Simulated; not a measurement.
Y₂C (3 atoms in the cell), run with an electronic-structure code.

```
crystal:
  lattice:
    - [1.796773631591, 1.037367739889, 6.092740276597]
    - [-1.796773631591, 1.037367739889, 6.092740276597]
    - [0.0, -2.074735479727, 6.092740276606]
  atoms:
    - { symbol: "Y", position: [0.2597053701, 0.2597053701, 0.2597053701] }
    - { symbol: "Y", position: [0.7402946299, 0.7402946299, 0.7402946299] }
    - { symbol: C, position: [0.0, 0.0, 0.0] }
basis:
  ecutwfc: 420
  ecutrho_ratio: 4
kpoints:
  mp_grid: { grid: [1, 1, 1] }
hamiltonian:
  xc: pbe
scf:
  occupations: { method: gaussian, width: 0.05 }
  max_iter: 50
output:
  forces: true
  stress: true
```

Launched with:
```bash
dft run input.yaml --threads 4 --pin off --max-ram 9216MiB --backend cpu --events-out ev --progress --plain --runs-dir out
```

**What does the convergence history look like?**

The run converged; it took 8 iterations. The residual falls at every step. The input holds a fault (one k-point for a small cell). The SCF closed all the same, which doesn't make the results meaningful for the real system.

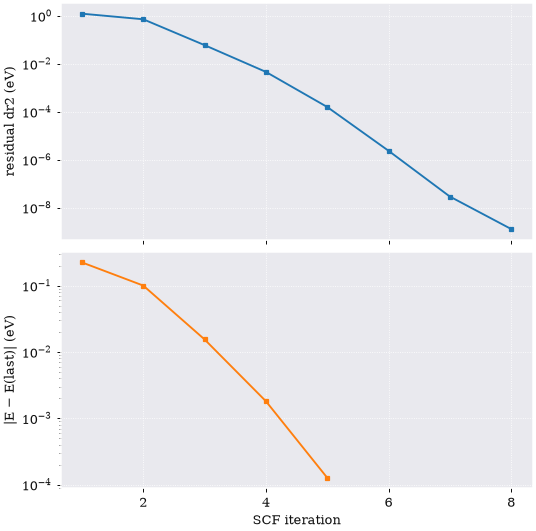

SCF iterations of a calculation: density residual dr2, distance of the Harris–Foulkes energy from its last value. Energy differences below 3 × 10⁻⁶ eV aren't drawn. The starting density is a sum of atomic densities corrected by a trained network.

Timing: the run behind this (3 atoms in its input) took 0.28 s of wall time on 4 threads of Arm Neoverse V2, with a peak memory of 0.27 GiB. The host was shared, so the time is rough. The program was a development build.
